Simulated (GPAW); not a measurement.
# What local fields do to MgTe

MgTe (space group F4̄3m, No. 216); a = 6.464 Å. The run used PBE in GPAW, with local fields in the random-phase approximation (RPA), on a mesh of 9 × 9 × 9 k-points, with Lorentzian lines of 0.30 eV full width, widened afterwards by a Gaussian of 0.45 eV to dampen the ripples of the k-mesh.

An outer field makes the electrons answer unevenly within the cell, and that unevenness acts back on them. Leaving it out gives the dashed curve.

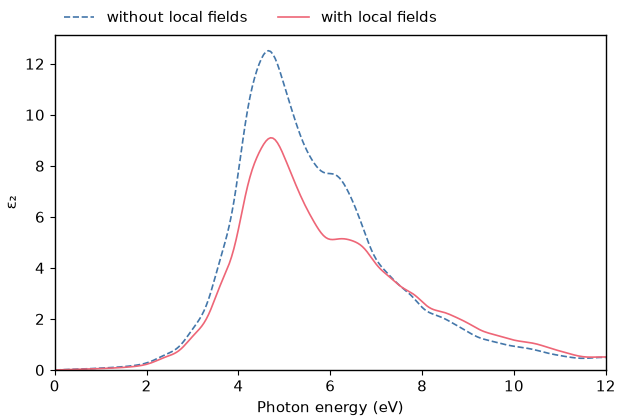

Local fields take the electrons' dielectric constant ε∞ from 5.94 to 4.94, a change of −16.8 %. Over the range shown they shrink the area under ε₂ by 19 %. The tallest peak of ε₂ stays near 4.7 eV while its height goes from 12.5 to 9.10.

Weak waves in the curves can still stem from the k-mesh. The attraction between electron and hole is left out; it would move strength to lower energies. PBE as a rule gives too small a gap, while the missing spin–orbit coupling, sizeable for Te, as a rule widens it. MgTe normally takes another structure (P6₃mc).

Values given without a source come from calculations.

Measured cost of this study's runs, whether or not they are used above (GPAW, PBE, MgTe, 2 atoms, cutoff 500 eV), all on 1 thread of Arm Neoverse V1, shared host:

| run | k-mesh | local-field cutoff | wall time |
| --- | --- | --- | --- |
| SCF | 6×6×6 | – | 6.8 s |
| states at fixed density | 9×9×9 | – | 99 s |
| dielectric function | 9×9×9 | 50 eV | 12 s |

Each time is that of one step. Some steps read the files of earlier runs, which need not all be listed here.
